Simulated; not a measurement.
# Counting the atoms in a cell of InBi

InBi in the cubic space group F4̄3m, a = 6.756 Å. The picture shows the structure after relaxing cell and atoms with r²SCAN.

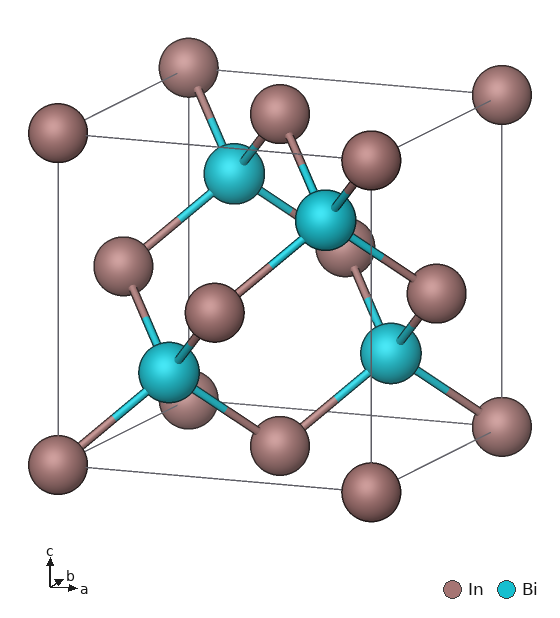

An atom on a face belongs half to this cell, one on an edge a quarter and one at a corner an eighth, since the neighbouring cells share it. That gives:

| element | place | drawn | share of each | atoms |
| --- | --- | --- | --- | --- |
| In | at a corner | 8 | 1/8 | 1 |
| In | on a face | 6 | 1/2 | 3 |
| Bi | inside | 4 | 1 | 4 |

So the cell holds 4 In and 4 Bi, which is four formula units of InBi.

Its volume is 308.39 Å³ and the atoms in it weigh 1295.19 u, so the density is 1295.19 × 1.6605 / 308.39 = 6.97 g/cm³.

The run says nothing on whether this crystal structure is the stable one.

Measured cost: 7.7 s on 4 threads of Arm Neoverse V2, shared host (cell relaxation, r2SCAN, InBi, 2 atoms, k-mesh 10×10×10, cutoff 500 eV).
